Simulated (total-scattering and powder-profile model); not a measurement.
# SrCu₂Sb₂ on a powder diffractometer, simulated

SrCu₂Sb₂ (space group P4/nmm, No. 129), with a = 4.566 Å and c = 10.759 Å (computed by DFT). The scan is simulated, not measured: kinematic lines for Cu Kα₁ and Kα₂ radiation, an instrument's peak width, crystallites of 60 nm, a background and counting noise; each point is the mean of six steps.

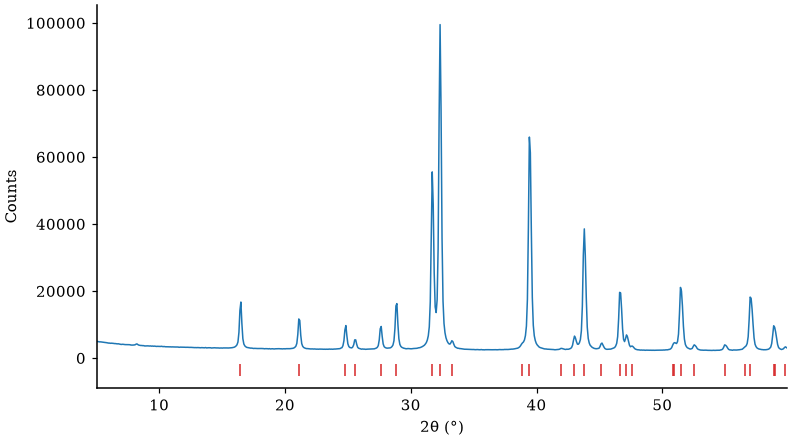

The ticks mark the lines that reach 0.4 % of the strongest; all 16 that reach 3 % of the strongest form maxima of their own. The highest peak, at 32.33°, is (112) with d = 2.768 Å. Kα₂ sets a second peak of half the height beside each line, 0.16° higher for (116) at 58.9°, where a line is 0.21° wide, so that the two merge.
